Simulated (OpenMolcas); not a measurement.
Run report: Ni³⁺, multiconfigurational calculation

System: Ni³⁺, among 6 point charges of −2 e at 2.11 Å, octahedron (Oh), whose field is part of the energies.
Method: state-averaged SS-CASPT2, IPEA shift 0.25, imaginary shift 0.1 hartree, closed shells 3s 3p correlated, active space 7 electrons in the shell 3d, basis ANO-RCC-VTZP, DKH2 scalar Hamiltonian, spin-orbit coupling by RASSI with atomic mean-field integrals (OpenMolcas).

### The input
```
&GATEWAY
Coord
1

Ni 0.0 0.0 0.0
Basis=ANO-RCC-VTZP
Group=XYZ
NoMove
AngMom=0.0 0.0 0.0
AMFI
XField
3 Angstrom 0
2.110000 0.000000 0.000000 -2.000000
0.000000 2.110000 0.000000 -2.000000
0.000000 0.000000 2.110000 -2.000000
&SEWARD
&RASSCF
FileOrb=start.orb
Symmetry=1
Spin=4
nActEl=7 0 0
Inactive=3 6
Ras2=5 0
CIRoot=10 10 1
SDav=10
CIMx=300
Iter=120 100
PrWF=0.3
OrbListing=Nothing
MaxOrb=0
>>> COPY $Project.JobIph JOB001
&RASSCF
FileOrb=start.orb
Symmetry=1
Spin=2
nActEl=7 0 0
Inactive=3 6
Ras2=5 0
CIRoot=40 40 1
SDav=40
CIMx=300
Iter=120 100
PrWF=0.3
OrbListing=Nothing
MaxOrb=0
>>> COPY $Project.JobIph JOB002
&RASSI
NrOfJobIphs=2 10 40
1 2 3 4 5 6 7 8 9 10
1 2 3 4 5 6 7 8 9 10 11 12 13 14 15 16 17 18 19 20 21 22 23 24 25 26 27
28 29 30 31 32 33 34 35 36 37 38 39 40
IphNames
JOB001
JOB002
EJob
SpinOrbit
DIPRint=1.0
SOCoupling=1000.0
Subsets=2
Property=9
'ANGMOM' 1 'ANGMOM' 2 'ANGMOM' 3 'MLTPL  1' 1 'MLTPL  1' 2 'MLTPL  1' 3
'AMFI' 1 'AMFI' 2 'AMFI' 3
SOProperty=3
'ANGMOM' 1 'ANGMOM' 2 'ANGMOM' 3
>>> COPY JOB001 $Project.JobIph
&CASPT2
Multistate=10 1 2 3 4 5 6 7 8 9 10
NoMult
Frozen=2 3
IPEA=0.25
Imaginary=0.1
MaxIter=60
WThr=0.0 0.3 0.05
PrWF=0.5
NoMix
>>> COPY JOB002 $Project.JobIph
&CASPT2
Multistate=40 1 2 3 4 5 6 7 8 9 10 11 12 13 14 15 16 17 18 19 20 21 22
23 24 25 26 27 28 29 30 31 32 33 34 35 36 37 38 39 40
NoMult
Frozen=2 3
IPEA=0.25
Imaginary=0.1
MaxIter=60
WThr=0.0 0.3 0.05
PrWF=0.5
NoMix
```

The file start.orb holds starting orbitals from an earlier step. A driver script formed the levels outside the program, from RASSI's spin-orbit matrix and the CASPT2 energies (for multi-state variants, the effective Hamiltonian), averaged over the components of each term or state. The log and the time are those of the CASPT2 step.

Hardware: 1 thread of Arm Neoverse V2, 24 GiB of memory available, shared host.

Command:
```bash
OMP_NUM_THREADS=1 MOLCAS_MEM=1689 MOLCAS_PROJECT=a pymolcas a.inp > a.log  # once for each step of the input, in one work folder
```

### Log (extracts)
```
--- CASPT2 ---
Orbital specifications:
      -----------------------

      Symmetry species                           1   2
                                                ag  au
      Frozen orbitals                            2   3
      Inactive orbitals                          1   3
      Active orbitals                            5   0
      Secondary orbitals                        22  23
      Deleted orbitals                           0   0
      Number of basis functions                 30  29
Type of calculation                        SS-CASPT2
      Fock operator                              state-specific
      IPEA shift                                 0.25
      Real shift                                 0.00
      Imaginary shift                            0.10
      The input orbitals will be transformed to quasi-canonical
Reference energy:       -1526.0473380009
      E2 (Non-variational):      -0.5319091373
      Shift correction:          -0.0000676919
      E2 (Variational):          -0.5319768291
      Total energy:           -1526.5793148301
      Residual norm:              0.0000002247
      Reference weight:           0.95134
      Contributions to the CASPT2 correlation energy
      Active & Virtual Only:         -0.1866549722
      One Inactive Excited:          -0.2546333076
      Two Inactive Excited:          -0.0906208575
Reference energy:       -1526.0473380009
      E2 (Non-variational):      -0.5306304423
      Shift correction:          -0.0000665421
      E2 (Variational):          -0.5306969844
      Total energy:           -1526.5780349853
      Residual norm:              0.0000002453
      Reference weight:           0.95168
      Contributions to the CASPT2 correlation energy
      Active & Virtual Only:         -0.1859527347
      One Inactive Excited:          -0.2541948938
      Two Inactive Excited:          -0.0904828137
::    CASPT2 Root  1     Total energy:  -1526.57931483
::    CASPT2 Root  2     Total energy:  -1526.57803499
::    CASPT2 Root  3     Total energy:  -1526.57814104
::    CASPT2 Root  4     Total energy:  -1526.56982673
::    CASPT2 Root  5     Total energy:  -1526.56982182
::    CASPT2 Root  6     Total energy:  -1526.56954418
::    CASPT2 Root  7     Total energy:  -1526.56017159
::    CASPT2 Root  8     Total energy:  -1526.49276499
::    CASPT2 Root  9     Total energy:  -1526.49275677
::    CASPT2 Root 10     Total energy:  -1526.49248220
--- CASPT2 ---
Orbital specifications:
      -----------------------

      Symmetry species                           1   2
                                                ag  au
      Frozen orbitals                            2   3
      Inactive orbitals                          1   3
      Active orbitals                            5   0
      Secondary orbitals                        22  23
      Deleted orbitals                           0   0
      Number of basis functions                 30  29
Type of calculation                        SS-CASPT2
      Fock operator                              state-specific
      IPEA shift                                 0.25
      Real shift                                 0.00
      Imaginary shift                            0.10
      The input orbitals will be transformed to quasi-canonical
Reference energy:       -1525.9459123572
      E2 (Non-variational):      -0.5421977817
      Shift correction:          -0.0000686714
      E2 (Variational):          -0.5422664531
      Total energy:           -1526.4881788103
      Residual norm:              0.0000000922
      Reference weight:           0.95007
      Contributions to the CASPT2 correlation energy
      Active & Virtual Only:         -0.1917905840
      One Inactive Excited:          -0.2582648986
      Two Inactive Excited:          -0.0921422991
Reference energy:       -1525.9459123572
      E2 (Non-variational):      -0.5420223795
      Shift correction:          -0.0000685604
      E2 (Variational):          -0.5420909399
      Total energy:           -1526.4880032971
      Residual norm:              0.0000000926
      Reference weight:           0.95011
      Contributions to the CASPT2 correlation energy
      Active & Virtual Only:         -0.1917677461
      One Inactive Excited:          -0.2581094007
      Two Inactive Excited:          -0.0921452326
::    CASPT2 Root  1     Total energy:  -1526.48817881
::    CASPT2 Root  2     Total energy:  -1526.48800330
::    CASPT2 Root  3     Total energy:  -1526.48779437
::    CASPT2 Root  4     Total energy:  -1526.48779414
::    CASPT2 Root  5     Total energy:  -1526.48779147
::    CASPT2 Root  6     Total energy:  -1526.48694838
::    CASPT2 Root  7     Total energy:  -1526.48687801
::    CASPT2 Root  8     Total energy:  -1526.48677963
::    CASPT2 Root  9     Total energy:  -1526.48537945
::    CASPT2 Root 10     Total energy:  -1526.46748857
::    CASPT2 Root 11     Total energy:  -1526.46748842
::    CASPT2 Root 12     Total energy:  -1526.46748505
::    CASPT2 Root 13     Total energy:  -1526.45616246
::    CASPT2 Root 14     Total energy:  -1526.45607996
::    CASPT2 Root 15     Total energy:  -1526.45597747
::    CASPT2 Root 16     Total energy:  -1526.45404632
::    CASPT2 Root 17     Total energy:  -1526.45442088
::    CASPT2 Root 18     Total energy:  -1526.45447937
::    CASPT2 Root 19     Total energy:  -1526.45445832
::    CASPT2 Root 20     Total energy:  -1526.45447319
::    CASPT2 Root 21     Total energy:  -1526.45127769
::    CASPT2 Root 22     Total energy:  -1526.45130821
::    CASPT2 Root 23     Total energy:  -1526.45137111
::    CASPT2 Root 24     Total energy:  -1526.45174505
::    CASPT2 Root 25     Total energy:  -1526.45158237
::    CASPT2 Root 26     Total energy:  -1526.44938964
::    CASPT2 Root 27     Total energy:  -1526.44926623
::    CASPT2 Root 28     Total energy:  -1526.44910223
::    CASPT2 Root 29     Total energy:  -1526.37792106
::    CASPT2 Root 30     Total energy:  -1526.37791938
```

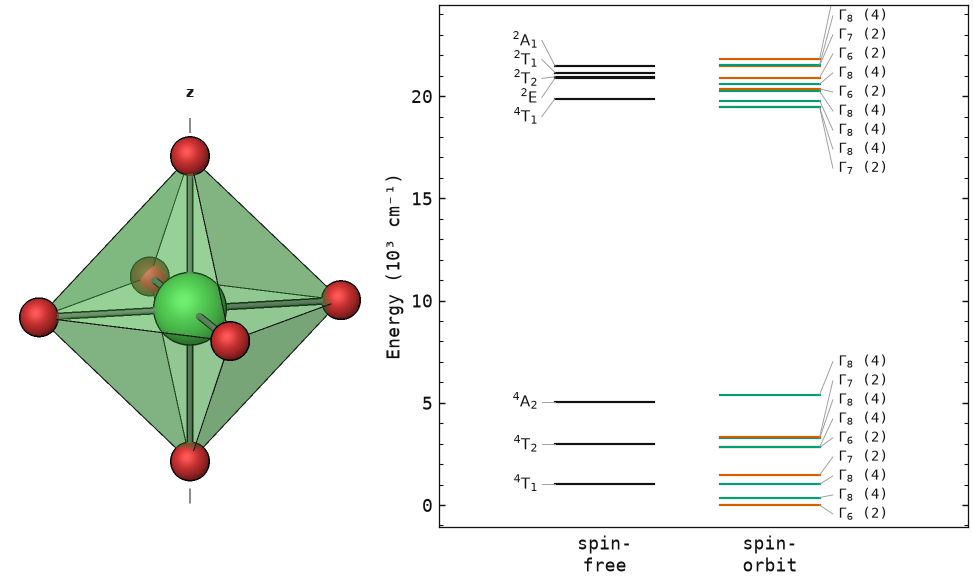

**Figure 1.** Ni³⁺ (3d⁷) among 6 point charges of −2 e at 2.11 Å, arranged as: octahedron (Oh), with its levels. Labels give the representation in O, Td, D4 or D3 as the site allows (double group for half-integer spin) where it could be assigned and, in brackets, the degeneracy; spin-free states, where drawn, share the zero of the spin-orbit levels. The ground level is Γ₆, a Kramers doublet, 100 % from states of spin multiplicity 4. Its principal g values are 4.85, 4.85 and 4.85, isotropic. The next level lies at 369 cm⁻¹ (Γ₈). The lowest spin-free state is ⁴T₁, from the free-ion F term; of the same spin there follow at 1,920 cm⁻¹ (⁴T₂), 4,020 cm⁻¹ (⁴A₂) and 18,800 cm⁻¹ (⁴T₁) above it.

### Summary

- outcome: converged; degenerate states are split by up to 281 cm⁻¹
- energy of the lowest spin-free term: −1526.57850 hartree
- energy of the lowest spin-orbit level: −1526.58323 hartree
- CASPT2 correlation energy: −0.5312 hartree
- largest spread among components of a term: 280.9 cm⁻¹
- lowest reference weight: 0.944
- wall time: 7.5 s
- peak memory: 0.35 GiB

### Remarks

The components of ⁴T1, which symmetry makes degenerate, are split by 281 cm⁻¹ in CASPT2, and those of 4 more by over 50 cm⁻¹. This is an artefact; the levels of such states rest on averages and are uncertain by about as much. Caveats: point charges lack covalency, field too small at true ligand charges; small active space favours high spin, ground spin may be wrong.
